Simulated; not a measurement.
## TaN (Fm-3m): pressure against volume, fitted and tested on a withheld row

System: TaN (Fm-3m), 1 N and 1 Ta in the cell. From the study “TaN (Fm-3m): zone-centre modes under pressure”.

Method: DFT LDA, scalar-relativistic, plane waves, PAW; PAW set soft_1. Settings shared by all rows: cutoff 420 eV, 16×16×16 k-mesh. Spin-orbit coupling is left out, which can matter for the heavy elements here. The PAW files were made for PBE; the program adapts parts of them to the functional of the run, but their partial waves stay those of PBE, an approximation that was not tested in this session. Only the zone centre was solved, so an instability at another wavevector cannot show here.

Each row is one cell with its response, relaxed at fixed volume as far as symmetry leaves anything free; energies are extrapolated to zero smearing, and E0 is that at rest; shape and atoms are relaxed in each cell where symmetry leaves them free; all runs use 16×16×16 k points and Methfessel-Paxton smearing of 0.2 eV.

Results; the value marked ? is withheld:

| volume (Å³/atom) | pressure (GPa) |
| --- | --- |
| 9.245 | ? |
| 9.4504 | 37.71 |
| 9.6559 | 26.70 |
| 9.8613 | 16.82 |
| 10.067 | 7.95 |
| 10.169 | 3.87 |
| 10.272 | 0.00 |
| 10.478 | -7.14 |
| 10.683 | -13.54 |
| 10.889 | -19.29 |

Q: What pressure should the row at volume = 9.245 Å³/atom hold? Fit a suitable law to the other rows.

**Law.** The bulk modulus is B = −dP/d ln V, and it changes with volume, so the pressure is fitted as a parabola in u = ln(V/10.169). In symbols, P = c0 + c1 u + c2 u², with pressure in GPa.

**Fit.** Least squares on 9 rows gives c0 = 3.8787, c1 = -396.968 and c2 = 868.39.

| volume (Å³/atom) | u | computed | fit | computed − fit |
| --- | --- | --- | --- | --- |
| 9.4504 | -0.073287 | 37.71 | 37.635 | 0.075 |
| 9.6559 | -0.051775 | 26.70 | 26.759 | -0.059 |
| 9.8613 | -0.030726 | 16.82 | 16.896 | -0.076 |
| 10.067 | -0.010081 | 7.95 | 7.969 | -0.019 |
| 10.169 | 0 | 3.87 | 3.879 | -0.009 |
| 10.272 | 0.010078 | 0.00 | -0.034 | 0.034 |
| 10.478 | 0.029934 | -7.14 | -7.226 | 0.086 |
| 10.683 | 0.04931 | -13.54 | -13.584 | 0.044 |
| 10.889 | 0.068409 | -19.29 | -19.214 | -0.076 |

At V = 10.169, where u = 0, the slope gives B = −dP/d ln V = 397 GPa. The fit crosses zero pressure at u = 0.00999, V = 10.27 Å³/atom.

**Prediction.** At volume = 9.245 Å³/atom, u = -0.095261, so the law predicts 49.575 GPa. The computed value is 49.99 GPa, 0.415 above the prediction (0.8 % of it). The row lies beyond the fitted rows, so this is an extrapolation. The miss is 7 times the rms residual of the fit, 0.059.

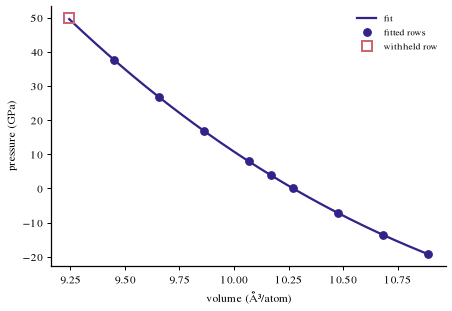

The rows, the fitted law and the withheld row.

Measured cost of this study's runs, whether or not they are used above (LDA, TaN, 2 atoms, k-mesh 16×16×16, cutoff 420 eV), all on 4 threads of AMD EPYC 7B13 (Zen 3), shared host:

| run | runs | wall time |
| --- | --- | --- |
| cell relaxation | 2 | 2.7 to 3.2 s each |
| DFPT phonons | 10 | 6.5 to 7.2 s each |
| SCF | 9 | 0.91 to 0.96 s each |

[Hosts, paths, dates, database ids (printed as entryN), source tags and the programs' standing remarks are cut or masked in the printed files.]
